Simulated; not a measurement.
# How many bands does the GW gap of Si3N4 (I-43d) need?

Aim: see how the G0W0 gap of Si3N4 (I-43d) on LDA moves with empty bands and screening cutoff, and what each rung costs.

Program: an electronic-structure code. Level of theory: G0W0 on LDA, plane waves, PAW. Results are calculated unless marked as measured.

### Step 1. The structure

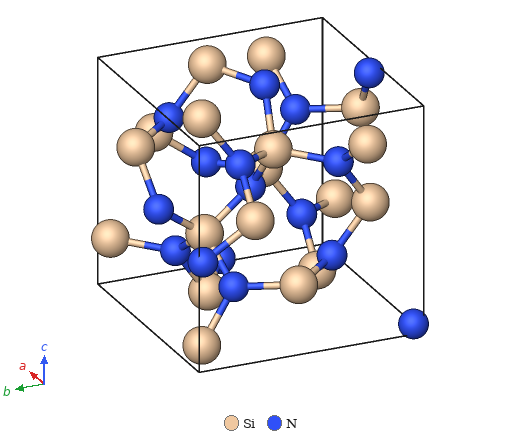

The starting structure, seen from a free direction (silicon light orange, nitrogen blue). This picture shows the conventional cell, with its axes. Bonds to atoms that aren't drawn are left out. Some periodic images of atoms are drawn too.

Coordinates:

```
Si N
1.0
    -3.23735    3.23735    3.23735
     3.23735   -3.23735    3.23735
     3.23735    3.23735   -3.23735
Si N
6 8
Cartesian
  2.4280 3.2374 -1.6187
  -1.6187 2.4280 3.2374
  0.8093 3.2374 1.6187
  1.6187 0.8093 3.2373
  3.2374 -1.6187 2.4280
  3.2374 1.6187 0.8093
  1.8220 1.8220 1.8220
  0.2033 -0.2033 3.0340
  1.4154 4.6527 -1.4154
  3.0340 0.2033 -0.2033
  -1.4154 1.4154 4.6527
  0.2033 0.2033 0.2033
  4.6527 -1.4154 1.4154
  -0.2033 3.0340 0.2033
```

The cell and positions come from the Crystallography Open Database and are kept as given unless a step says otherwise. This is not the form that Si3N4 usually takes at ambient conditions. The default PAW set here is soft_2. Its files were made with PBE.

### Step 2. 102 empty bands, screening to 48 eV

Now the one-shot GW correction: screening in the RPA, then the self-energy of the levels asked for.

The input, input.yaml:

```yaml
crystal:
  lattice:
    - [-3.23735, 3.23735, 3.23735]
    - [3.23735, -3.23735, 3.23735]
    - [3.23735, 3.23735, -3.23735]
  atoms:
    - { symbol: Si, position: [0.25, 0.125, 0.875] }
    - { symbol: Si, position: [0.875, 0.25, 0.125] }
    - { symbol: Si, position: [0.75, 0.375, 0.625] }
    - { symbol: Si, position: [0.625, 0.75, 0.375] }
    - { symbol: Si, position: [0.125, 0.875, 0.25] }
    - { symbol: Si, position: [0.375, 0.625, 0.75] }
    - { symbol: "N", position: [0.5628, 0.5628, 0.5628] }
    - { symbol: "N", position: [0.4372, 0.5, 0.0] }
    - { symbol: "N", position: [0.5, 0.0, 0.9372] }
    - { symbol: "N", position: [0.0, 0.4372, 0.5] }
    - { symbol: "N", position: [0.9372, 0.5, 0.0] }
    - { symbol: "N", position: [0.0628, 0.0628, 0.0628] }
    - { symbol: "N", position: [0.0, 0.9372, 0.5] }
    - { symbol: "N", position: [0.5, 0.0, 0.4372] }
kpoints:
  mp_grid: { grid: [4, 4, 4] }
hamiltonian:
  xc: lda
scf:
  occupations: { method: fixed }
gw:
  n_empty_bands: 102
  ecut_chi: 48
  qp_bands: [v4, c4]
  qp_kpoints: band_edges
  screening: { model: contour_deformation }
```

Command:

```sh
dft run input.yaml --threads 3 --pin off --max-ram 92160MiB --backend cuda --events-out ev --progress --plain --runs-dir out --devices 1 --max-vram 13GiB
```

Numbers of over 12 decimals in the logs are rounded to 6 here.

Output:

```text
GPUs: using 1 of 1 available (devices: 1).
Engine: dft, x86_64-unknown-linux-gnu
Pseudopotentials: kind: paw
Pseudopotential: Si, paw, valence charge 4, recommended cutoff 420 eV (normal), Si.paw
Pseudopotential: N, paw, valence charge 5, recommended cutoff 420 eV (normal), N.paw
Functional definition: SPW92
  exchange = slater_x
  correlation = pw_c
device memory: the entry about to start is reckoned to put 2.5 GiB on a device that reports 48.4 GiB free (of which the cap on the GPU budget leaves the run 13.0 GiB)
GPU FFT provider: cuFFT
GPU libraries: cuBLAS 13.8.2, cuFFT 12.4.0, cuSOLVER 12.3.4
Crystal: 14 atoms, lattice volume = 135.715 Å³
Basis set: ecut = 420 eV, 2659 PW (Γ)
Bands: 46, of which v1, the nominal top of the filled ones, is band 32 counted from 1 (31 counted from 0)
Symmetry: 24 space group operations
Space group: I-43d (ITA 220), of the structure as read, at distance tolerance 5.1e-5 Å
k-points: 8 of 64 (time reversal used)
Non-local potential: Si, projectors of the file, l = 0: 2, l = 1: 2, l = 2: 2
Non-local potential: N, projectors of the file, l = 0: 2, l = 1: 2, l = 2: 1
PAW form: soft (Blöchl's): semilocal exchange-correlation on the pseudo side does not see the compensation charge
PAW frozen core: Si, regenerated for the run's functional, and the local potential with it (the file was generated under x = pbe(κ = 0.804, μ = 0.219515), c = pbe(β = 0.066725))
PAW frozen core: N, regenerated for the run's functional, and the local potential with it (the file was generated under x = pbe(κ = 0.804, μ = 0.219515), c = pbe(β = 0.066725))
PAW one-centre angular grid: Si, 110 points (default); XC on 64 Gauss nodes
PAW one-centre angular grid: N, 110 points (default); XC on 64 Gauss nodes
Initial density: superposition of atomic densities (neutral atoms: chi_scale 0, normalization atom), corrected by the library's trained network
Initial wavefunctions: pseudopotential atomic-orbital guess
GPU buffer pool allocated for 64000 grid points (all kernels)
GPU transforms: local potential and band sums: pruned to the plane-wave sphere, on 40×40×40
Functional: x = slater, c = lda
SCF iter   1: F=—  HF=-6659.554731 eV  |F-HF|=—  |Δ(HF+E_count)|=         —  Δρ=1.10e-2  dr2=1.65e-1  ethr=1.77e-3  ⟨swp⟩=5.0  Hψ=1510  notcnv=0  defer=86
preconditioner: auto → Resta (q_TF=auto, 2.407 Å⁻¹)  ε∞=4.4  [insulator: Δε(μ)=3.800 eV  Ē_g=13.881 eV  n_scr=42 (ndim 8)  ℏωp=25.5 eV  f_vac=0.000  ε∞_Penn≈4.4]
SCF iter   2: F=—  HF=-6659.507119 eV  |F-HF|=—  |Δ(HF+E_count)|=   4.76e-2  Δρ=3.74e-3  dr2=9.30e-3  ethr=2.58e-4  ⟨swp⟩=2.5  Hψ=635  notcnv=0  defer=92
SCF iter   3: F=—  HF=-6659.504343 eV  |F-HF|=—  |Δ(HF+E_count)|=   2.78e-3  Δρ=1.61e-3  dr2=1.74e-3  ethr=1.45e-5  ⟨swp⟩=1.5  Hψ=326  notcnv=0  defer=92
SCF iter   4: F=—  HF=-6659.503746 eV  |F-HF|=—  |Δ(HF+E_count)|=   5.97e-4  Δρ=1.21e-4  dr2=1.09e-5  ethr=2.72e-6  ⟨swp⟩=2.2  Hψ=577  notcnv=0  defer=92
SCF iter   5: F=—  HF=-6659.503748 eV  |F-HF|=—  |Δ(HF+E_count)|=   1.90e-6  Δρ=1.78e-5  dr2=3.85e-7  ethr=1.71e-8  ⟨swp⟩=2.1  Hψ=579  notcnv=0  defer=65
SCF iter   6: F=-6659.503748 eV  HF=-6659.503748 eV  |F-HF|=4.11e-10  |Δ(HF+E_count)|=   5.71e-8  Δρ=2.80e-6  dr2=9.27e-9  ethr=1.56e-10  ⟨swp⟩=11.8  Hψ=1571  notcnv=0
SCF 1 converged in 6 iterations: F = -6659.503748 eV  dr2 = 9.27e-9
  greatest PAW one-centre occupation: 0.780 electrons in one spin orbital (limit 2), on the N atom at site 8 (counted from 0), in its partial waves of l = 0
device memory: the entry about to start is reckoned to put 3.2 GiB on a device that reports 52.2 GiB free (of which the cap on the GPU budget leaves the run 13.0 GiB)
NSCF: frozen V_eff on 8 k-points
the band table was solved once the SCF had ended and its energy, with any forces and stress, was formed, with the checks that follow a solve (1515 applications of the Hamiltonian). They found nothing against the state; the energy, forces and stress were not computed again (output.eigenvalues in the input reference)
device memory: the entry about to start is reckoned to put 4.1 GiB on a device that reports 52.8 GiB free (of which the cap on the GPU budget leaves the run 13.0 GiB)
NSCF: frozen V_eff on 8 k-points
G₀W₀ screening: q 1/8
[... further progress lines ...]
SCF converged after 6 iterations
Free energy (F): -6659.503748 eV
Harris-Foulkes:  -6659.503748 eV  (|F-HF|=4.11e-10)
Internal energy: -6659.503748 eV  (E = F + TS)
E sigma→0 (E₀):  -6659.503748 eV
Fermi energy:    9.041826 eV
--- Per-component energies (eV) ---
  E_band       = 123.276820
  E_kinetic    = 1343.345049
  E_local      = -1760.783455  (includes V_loc(G=0)·N_el)
  E_nonlocal   = 525.628096
  E_hartree    = 553.439913
  E_xc         = -817.007841
  E_vxc        = -907.680854  (∫ρ·V_xc dr)
  E_paw        = -3866.970074  (= ΣΔE_a)
  E_vpaw       = -184.113816  (= ΣTr[D̂ρ^β])
  E_aug_tail   = 0.000799  (compensation charges beyond the density's cutoff)
  E_ewald      = -2638.302572
  E_core_change = 1.146337  (= ΣΔE_core)
  E_smearing   = -0.000000  (= −TS)
  E_closure    = -0.000000  (closes the sum)
  Σ components = -6659.503748   (vs F -6659.503748, Δ=0.00e0)
--- Band table (eV; the first three rows and the last of 8) ---
  k-point 0: bands = [... 28 lower, 8.8931, 8.8931, 8.8931, 8.9929, 13.5130, 13.5130, 13.6164, 13.6164, ... 10 higher]
  k-point 1: bands = [... 28 lower, 8.1478, 8.4885, 8.9627, 8.9731, 13.1138, 13.2519, 14.0578, 14.4502, ... 10 higher]
  k-point 2: bands = [... 28 lower, 7.7580, 7.7580, 9.0418, 9.0418, 13.8603, 13.8603, 14.8968, 14.8968, ... 10 higher]
  k-point 7: bands = [... 28 lower, 7.1239, 7.1239, 7.8367, 7.8367, 14.2965, 14.2965, 14.2965, 14.2965, ... 10 higher]
--- G₀W₀: contour deformation, 5 samples at zero and on the imaginary axis and 2 off it, 64 q-points, 102 empty bands' worth ---
  eigenvalues of the whole cell's RPA ε∞ on this k-mesh (on a slab, of 1 + 4πα/V) = 4.6400, 4.6400, 4.6400; static W/v taken at q = 0 is 0.215519
  bands read: the sum over 134 bands ends inside a degenerate multiplet in 2 slots, whose members it reads at an even weight; the widest, k=4: bands 133 to 136 (counted from 1) at 2/4 each
  gw.qp_kpoints: band_edges: 8 of 8 stored k-points solved, in 1 pass; an edge of the gap read off the rows below is read off those points alone
    ik  band        ε_KS         Σx   Σc(E_QP)       V_xc       Z   E_QP_lin       E_QP  E_QP is
     0    29      8.8931   -21.6220     3.8689   -17.7865  0.7982     8.9265     8.9265  root
     0    30      8.8931   -21.6220     3.8689   -17.7865  0.7982     8.9265     8.9265  root
     0    31      8.8931   -21.6220     3.8689   -17.7865  0.7982     8.9265     8.9265  root
     0    32      8.9929   -21.7001     3.9508   -17.7628  0.7981     9.0065     9.0065  root
     0    33     13.5130    -6.8946    -3.9865   -12.3737  0.8351    15.0217    15.0056  root
     0    34     13.5130    -6.8946    -3.9865   -12.3737  0.8351    15.0217    15.0056  root
     0    35     13.6164    -8.8396    -4.0015   -14.3851  0.8298    15.1778    15.1605  root
     0    36     13.6164    -8.8396    -4.0015   -14.3851  0.8298    15.1778    15.1605  root
     1    29      8.1478   -21.2201     3.9152   -17.1982  0.7946     8.0411     8.0412  root
     1    30      8.4885   -21.2739     3.8904   -17.3412  0.7973     8.4463     8.4463  root
     1    31      8.9627   -21.6811     3.8794   -17.8432  0.7984     9.0042     9.0042  root
     1    32      8.9731   -21.7144     3.9070   -17.8408  0.7981     9.0065     9.0065  root
     1    33     13.1138    -7.5696    -3.9794   -12.9931  0.8354    14.5723    14.5579  root
     1    34     13.2519    -7.1763    -3.9518   -12.5814  0.8357    14.7199    14.7052  root
     1    35     14.0578    -8.5173    -4.1343   -14.2242  0.8296    15.6491    15.6303  root
     1    36     14.4502    -8.7348    -4.1330   -14.5222  0.8261    16.1267    16.1046  root
     2    29      7.7580   -21.1501     3.9323   -17.1083  0.7951     7.6484     7.6486  root
     2    30      7.7580   -21.1501     3.9323   -17.1083  0.7951     7.6484     7.6486  root
     2    31      9.0418   -21.8039     3.9128   -17.9399  0.7984     9.0906     9.0906  root
     2    32      9.0418   -21.8039     3.9128   -17.9399  0.7984     9.0906     9.0906  root
     2    33     13.8603    -7.3798    -4.0100   -12.9274  0.8313    15.4158    15.3978  root
     2    34     13.8603    -7.3798    -4.0100   -12.9274  0.8313    15.4158    15.3978  root
     2    35     14.8968    -8.9986    -4.3041   -14.9516  0.8243    16.5687    16.5457  root
     2    36     14.8968    -8.9986    -4.3041   -14.9516  0.8243    16.5687    16.5457  root
[...]
7    29      7.1239   -20.9833     4.0956   -16.6816  0.7891     6.9173     6.9178  root
     7    30      7.1239   -20.9833     4.0956   -16.6816  0.7891     6.9173     6.9178  root
     7    31      7.8367   -21.1205     4.0618   -16.8913  0.7910     7.6690     7.6693  root
     7    32      7.8367   -21.1205     4.0618   -16.8913  0.7910     7.6690     7.6693  root
     7    33     14.2965    -6.8548    -4.2014   -12.5598  0.8314    15.8181    15.8001  root
     7    34     14.2965    -6.8548    -4.2014   -12.5598  0.8314    15.8181    15.8001  root
     7    35     14.2965    -6.8548    -4.2014   -12.5598  0.8314    15.8181    15.8001  root
     7    36     14.2965    -6.8548    -4.2014   -12.5598  0.8314    15.8181    15.8001  root
```

The job ended after 13 s (1 × NVIDIA H100 80GB HBM3 (shared by 6 runs) with 3 threads of AMD EPYC 7R13 (Zen 3), shared host; peak memory 1.1 GiB).

This step gave:

```yaml
bands_summed: 134
rpa_eps_infinity_on_this_mesh_eigenvalues: 4.640, 4.640, 4.640
plane_waves_in_the_screening_matrix: 87
q_points_in_the_mesh: 64
g0w0_gap_on_the_mesh: 5.299 eV
k_of_the_valence_top: 0, 0, -0.5
k_of_the_conduction_bottom: 0.25, 0.25, -0.25
starting_gap_on_the_mesh: 3.949 eV
z_at_the_valence_top: 0.7984
z_at_the_conduction_bottom: 0.8381
least_direct_g0w0_gap_on_the_computed_points: 5.551 eV
```

The gap on the mesh goes from 3.95 eV to 5.30 eV, a correction of +1.35 eV. Between the two edge states, bare exchange in place of the xc potential would open the gap by 9.22 eV, and correlation takes back 7.87 eV.

### Step 3. 289 empty bands, screening to 96 eV

Another rung: the empty bands reach about as high as the screening cutoff, so the two stay in balance.

Edit input.yaml of step 2 so:

```diff
@@ -27,4 +27,4 @@
 gw:
-  n_empty_bands: 102
-  ecut_chi: 48
+  n_empty_bands: 289
+  ecut_chi: 96
   qp_bands: [v4, c4]
```

Output:

```text
GPUs: using 1 of 1 available (devices: 1).
[...]
GPU FFT provider: cuFFT
GPU libraries: cuBLAS 13.8.2, cuFFT 12.4.0, cuSOLVER 12.3.4
Crystal: 14 atoms, lattice volume = 135.715 Å³
Basis set: ecut = 420 eV, 2659 PW (Γ)
Bands: 46, of which v1, the nominal top of the filled ones, is band 32 counted from 1 (31 counted from 0)
Symmetry: 24 space group operations
[...]
k-points: 8 of 64 (time reversal used)
[...]
GPU buffer pool allocated for 64000 grid points (all kernels)
[...]
SCF iter   1: F=—  HF=-6659.554731 eV  |F-HF|=—  |Δ(HF+E_count)|=         —  Δρ=1.10e-2  dr2=1.65e-1  ethr=1.77e-3  ⟨swp⟩=5.0  Hψ=1510  notcnv=0  defer=86
[...]
SCF iter   6: F=-6659.503748 eV  HF=-6659.503748 eV  |F-HF|=4.11e-10  |Δ(HF+E_count)|=   5.71e-8  Δρ=2.80e-6  dr2=9.27e-9  ethr=1.56e-10  ⟨swp⟩=11.8  Hψ=1571  notcnv=0
SCF 1 converged in 6 iterations: F = -6659.503748 eV  dr2 = 9.27e-9
[...]
NSCF: frozen V_eff on 8 k-points
[...]
G₀W₀ screening: q 1/8
[... further progress lines ...]
SCF converged after 6 iterations
Free energy (F): -6659.503748 eV
[...]
Internal energy: -6659.503748 eV  (E = F + TS)
E sigma→0 (E₀):  -6659.503748 eV
Fermi energy:    9.041826 eV
[...]
--- Band table (eV; the first three rows and the last of 8) ---
  k-point 0: bands = [... 28 lower, 8.8931, 8.8931, 8.8931, 8.9929, 13.5130, 13.5130, 13.6164, 13.6164, ... 10 higher]
  k-point 1: bands = [... 28 lower, 8.1478, 8.4885, 8.9627, 8.9731, 13.1138, 13.2519, 14.0578, 14.4502, ... 10 higher]
  k-point 2: bands = [... 28 lower, 7.7580, 7.7580, 9.0418, 9.0418, 13.8603, 13.8603, 14.8968, 14.8968, ... 10 higher]
  k-point 7: bands = [... 28 lower, 7.1239, 7.1239, 7.8367, 7.8367, 14.2965, 14.2965, 14.2965, 14.2965, ... 10 higher]
[...]
0    29      8.8931   -21.6220     3.4006   -17.7865  0.7890     8.4566     8.4582  root
     0    30      8.8931   -21.6220     3.4006   -17.7865  0.7890     8.4566     8.4582  root
     0    31      8.8931   -21.6220     3.4006   -17.7865  0.7890     8.4566     8.4582  root
     0    32      8.9929   -21.7001     3.4839   -17.7628  0.7887     8.5379     8.5396  root
     0    33     13.5130    -6.8946    -4.3699   -12.3737  0.8307    14.6308    14.6223  root
     0    34     13.5130    -6.8946    -4.3699   -12.3737  0.8307    14.6308    14.6223  root
     0    35     13.6164    -8.8396    -4.3515   -14.3851  0.8231    14.8204    14.8105  root
     0    36     13.6164    -8.8396    -4.3515   -14.3851  0.8231    14.8204    14.8105  root
[...]
7    33     14.2965    -6.8548    -4.5806   -12.5598  0.8267    15.4305    15.4209  root
     7    34     14.2965    -6.8548    -4.5806   -12.5598  0.8267    15.4305    15.4209  root
     7    35     14.2965    -6.8548    -4.5806   -12.5598  0.8267    15.4305    15.4209  root
     7    36     14.2965    -6.8548    -4.5806   -12.5598  0.8267    15.4305    15.4209  root
```

Elapsed: 22 s, on 1 × NVIDIA H100 80GB HBM3 (shared by 6 runs) with 3 threads; peak memory 1.4 GiB.

This step gave:

```
bands summed                                 : 321
RPA ε∞ on this mesh (eigenvalues)            : 4.559, 4.559, 4.559
plane waves in the screening matrix          : 321
q-points in the mesh                         : 64
G0W0 gap on the mesh                         : 5.416 eV
k of the valence top                         : 0, 0, -0.5
k of the conduction bottom                   : 0.25, 0.25, -0.25
starting gap on the mesh                     : 3.949 eV
Z at the valence top                         : 0.7890
Z at the conduction bottom                   : 0.8340
least direct G0W0 gap on the computed points : 5.674 eV
```

Against the run with 4×4×4 mesh, 102 empty bands, screening to 48 eV, the gap moves by +0.12 eV.

### Step 4. 623 empty bands, screening to 160 eV

Edit input.yaml of step 3 so:

```diff
@@ -27,4 +27,4 @@
 gw:
-  n_empty_bands: 289
-  ecut_chi: 96
+  n_empty_bands: 623
+  ecut_chi: 160.0
   qp_bands: [v4, c4]
```

Output:

```text
GPUs: using 1 of 1 available (devices: 1).
[...]
GPU FFT provider: cuFFT
GPU libraries: cuBLAS 13.8.2, cuFFT 12.4.0, cuSOLVER 12.3.4
Crystal: 14 atoms, lattice volume = 135.715 Å³
Basis set: ecut = 420 eV, 2659 PW (Γ)
Bands: 46, of which v1, the nominal top of the filled ones, is band 32 counted from 1 (31 counted from 0)
Symmetry: 24 space group operations
[...]
k-points: 8 of 64 (time reversal used)
[...]
0    36     13.6164    -8.8396    -4.5321   -14.3851  0.8211    14.6369    14.6299  root
[...]
7    33     14.2965    -6.8548    -4.7311   -12.5598  0.8257    15.2775    15.2704  root
     7    34     14.2965    -6.8548    -4.7311   -12.5598  0.8257    15.2775    15.2704  root
     7    35     14.2965    -6.8548    -4.7311   -12.5598  0.8257    15.2775    15.2704  root
     7    36     14.2965    -6.8548    -4.7311   -12.5598  0.8257    15.2775    15.2704  root
[key lines of the parts left out:]
SCF converged after 6 iterations
Free energy (F): -6659.503748 eV
Fermi energy:    9.041826 eV
```

Run time: 41 s. Hardware: 1 × NVIDIA H100 80GB HBM3 (shared by 6 runs) with 3 threads; peak memory 2 GiB.

This step gave:

```
bands summed                                 : 655
RPA ε∞ on this mesh (eigenvalues)            : 4.532, 4.532, 4.532
plane waves in the screening matrix          : 627
G0W0 gap on the mesh                         : 5.598 eV
k of the valence top                         : 0, 0, -0.5
k of the conduction bottom                   : 0.25, 0.25, -0.25
starting gap on the mesh                     : 3.949 eV
least direct G0W0 gap on the computed points : 5.832 eV
```

Against the run with 4×4×4 mesh, 289 empty bands, screening to 96 eV, the gap moves by +0.18 eV.

### Step 5. Changing the k mesh: 2×2×2 mesh, 289 empty bands, screening to 96 eV

A second mesh at equal bands and cutoff isolates the sampling error. Bands and cutoff differ from the step before, so it is read against an earlier run that matches them.

Edit input.yaml of step 4 so:

```diff
@@ -21,3 +21,3 @@
 kpoints:
-  mp_grid: { grid: [4, 4, 4] }
+  mp_grid: { grid: [2, 2, 2] }
 hamiltonian:
@@ -27,4 +27,4 @@
 gw:
-  n_empty_bands: 623
-  ecut_chi: 160.0
+  n_empty_bands: 289
+  ecut_chi: 96
   qp_bands: [v4, c4]
```

Output:

```text
GPUs: using 1 of 1 available (devices: 1).
[...]
GPU FFT provider: cuFFT
GPU libraries: cuBLAS 13.8.2, cuFFT 12.4.0, cuSOLVER 12.3.4
Crystal: 14 atoms, lattice volume = 135.715 Å³
Basis set: ecut = 420 eV, 2659 PW (Γ)
Bands: 46, of which v1, the nominal top of the filled ones, is band 32 counted from 1 (31 counted from 0)
Symmetry: 24 space group operations
[...]
k-points: 3 of 8
[...]
0    36     13.6174    -8.7281    -4.4713   -14.3833  0.8202    14.8116    14.8013  root
[...]
2    33     14.2977    -6.7803    -4.6710   -12.5575  0.8244    15.4136    15.4040  root
     2    34     14.2977    -6.7803    -4.6710   -12.5575  0.8244    15.4136    15.4040  root
     2    35     14.2977    -6.7803    -4.6710   -12.5575  0.8244    15.4136    15.4040  root
     2    36     14.2977    -6.7803    -4.6710   -12.5575  0.8244    15.4136    15.4040  root
[key lines of the parts left out:]
SCF converged after 6 iterations
Free energy (F): -6659.386125 eV
Fermi energy:    9.051965 eV
```

Wall time 9.3 s (1 × NVIDIA H100 80GB HBM3 (shared by 6 runs) with 3 threads); peak memory 1.1 GiB; 9.5 s of CPU time.

Numbers from this step:

| Item | Value |
| --- | --- |
| bands summed | 321 |
| RPA ε∞ on this mesh (eigenvalues) | 4.736, 4.736, 4.736 |
| plane waves in the screening matrix | 321 |
| G0W0 gap on the mesh | 5.980 eV |
| k of the valence top | 0, 0, -0.5 |
| k of the conduction bottom | 0, 0, 0 |
| starting gap on the mesh | 4.461 eV |
| least direct G0W0 gap on the computed points | 6.063 eV |

Against the run with 4×4×4 mesh, 289 empty bands, screening to 96 eV, the gap moves by +0.56 eV, while the start moved by +0.51 eV. A band edge is found at another k point on this mesh.

[end of part 1 of 2]

[Paths, hosts, dates, memory and timing lines, banners, echoed tables and standing remarks are left out of the program output.]

[Logs are printed without paths, hosts, clocks, repeated set-up lines and the standing remarks that a program may print on its own settings, such as how far it seeks lower states.]

[Runs of the session that timed out or met a known fault of the program may be left out.]

[Cells called generated may have been cut or substituted from an entry of the Crystallography Open Database or the Materials Project.]

[Hosts, paths, dates, database ids (printed as entryN), source tags and the programs' standing remarks are cut or masked in the printed files.]
